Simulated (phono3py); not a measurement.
# Thermal conductivity of SrO

SrO (space group Fm3̄m, No. 225), a = 5.065 Å. LDA force constants from the unnamed code, conductivity by phono3py; third-order terms from a 3 × 3 × 3 supercell, between atoms up to 4.5 Å apart, 21 × 21 × 21 phonon wavevectors.

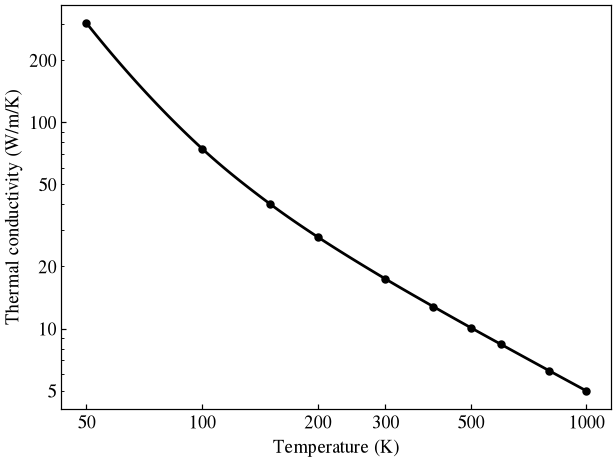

At 300 K the lattice conducts 17 W/m/K. From 300 K up the conductivity falls as T to the power −1.04, close to the 1/T that scattering between three phonons gives. Three-phonon scattering and scattering by natural isotopes are included in the relaxation-time approximation, which counts normal processes as resistive and so tends to lie low. Four-phonon processes, which would lower the values, aren't included, nor are surfaces and defects, which limit real samples at low temperature.

Unless a measurement is named, the values are calculated.

Run time: 59 s on 8 threads of AMD EPYC 7R43 (Zen 3), shared host (phono3py, three-phonon scattering from given force constants, LDA, SrO, 2 atoms in the unit cell, supercell 6×6×6, third-order supercell 3×3×3, dense mesh 21×21×21). The earlier runs whose files it reads are not counted.
